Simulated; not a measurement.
**BSiH2 (doublet): trial inputs and their diagnosis at distance Si1–H4 = 1.350 Å**

2 inputs are run for BSiH2 (doublet) as typed; the log has to tell whether the result can be used and what must change.

The runs use an electronic-structure code, Gaussian basis; the settings change from run to run.

19 further runs of the same task are left out: 1 for a mislabelled method, 11 that didn't finish, 7 set aside as unsound or not needed.

**1. The geometry**

The geometry derives from a PBE0/def2-TZVP stationary point (not a proven minimum). One bond is set to the value named and the two fragments are kept rigid.

4 atoms, charge 0, spin multiplicity 2.

Atoms are counted from 1 here; the program's logs count them from 0.

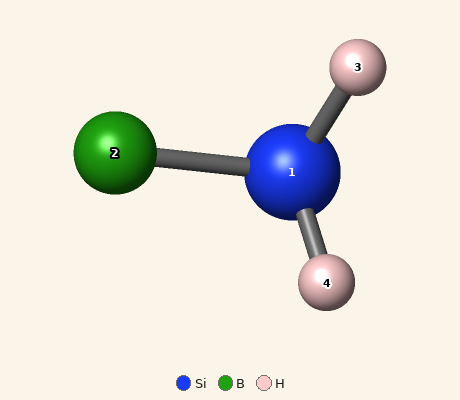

The geometry (silicon blue, boron green, hydrogen pink); atoms are numbered from 1 in the order of the file.

**2. Try 1**

in.yaml reads:

```yaml
crystal:
  periodic: [false, false, false]
  atoms:
    - {symbol: Si, position_ang: [-0.083033, 0.002988, 0.495292]}
    - {symbol: B, position_ang: [0.090441, 0.002987, -1.450852]}
    - {symbol: H, position_ang: [0.711742, -1.203850, 0.900710]}
    - {symbol: H, position_ang: [0.631869, 1.088543, 0.859964]}
basis:
  gaussian: {orbitals: STO-3G, fitting: {mean_field: def2-universal-jkfit}}
magnetization: {spin_polarized: false, initial_magnetization: 1}
correlation: {method: sc_nevpt2, electrons: outside_noble_gas, active_space: {window: {electrons: 3, orbitals: 3}, states: [{multiplicity: 2, irrep: E1u, weights: [1]}]}}
```

Launch:

```console
dft run in.yaml --threads 1 --pin off --events-out ev --progress --plain --max-ram 2393MiB
```

The program printed:

```text
Functional definition: HF
  name "HF"
  cite "Fock, Z. Phys. 61, 126 (1930) doi:10.1007/BF01340294"
  parent pbe
  exchange = exact_x
  correlation = 0
239 factors; integrals over basis functions are off by at most 7.5e-3 eV
mean field evaluation 1: about -8458.7551 eV, gradient 8.3e0 eV
mean field evaluation 2: about -8459.2130 eV, gradient 5.8e0 eV
mean field evaluation 4: about -8459.4249 eV, gradient 4.2e-1 eV
mean field evaluation 8: about -8459.4040 eV, gradient 2.9e-2 eV
mean field evaluation 16: about -8459.4837 eV, gradient 3.4e-1 eV
mean field -8459.66126847 eV, -310.8868174520 hartree, gradient 2.2e-6 eV, S^2 0.750000; 2 other end points of the search recorded, 0 dependent functions left out
reference -8459.66126847 eV, -310.8868174520 hartree; 11, 10 occupied and 5, 6 virtual orbitals, 239 factors
Error: the irrep E1u is not accepted for these orbitals, which take A, or 1 to 1
```

It took 0.12 s on 1 thread of Arm Neoverse V1, shared host.

**Diagnosis.** The run stopped with an error. The symmetry label isn't in the molecule's group. To mend it, name an irrep that the log lists.

**3. Try 2**

in.yaml reads:

```yaml
crystal:
  periodic: [false, false, false]
  atoms:
    - {symbol: Si, position_ang: [-0.083033, 0.002988, 0.495292]}
    - {symbol: B, position_ang: [0.090441, 0.002987, -1.450852]}
    - {symbol: H, position_ang: [0.711742, -1.203850, 0.900710]}
    - {symbol: H, position_ang: [0.631869, 1.088543, 0.859964]}
basis:
  gaussian: {orbitals: cc-pVDZ}
magnetization: {spin_polarized: false, initial_magnetization: 1}
correlation: {method: fic_mrcisd_q, electrons: valence, active_space: {window: {electrons: 3, orbitals: 3}, states: [{multiplicity: 2, weights: [1, 1]}], root: 2}}
```

Launched as before.

The program printed:

```text
Error: the active space averages no state 2, counted from zero
```

It took 0.03 s on 1 thread of Arm Neoverse V1, shared host.

**Diagnosis.** The run was refused. The root asked for lies beyond the states averaged. To mend it, average more states or name a lower root.

**4. Summary**

| try | level | ended | cause | time |
| --- | --- | --- | --- | --- |
| 1 | NEVPT2(3,3)/STO-3G | stopped by an error | the symmetry label isn't in the molecule's group | 0.12 s |
| 2 | MRCISD+Q(3,3)/cc-pVDZ | refused | the root asked for lies beyond the states averaged | 0.03 s |

1 stopped by an error, 1 refused.
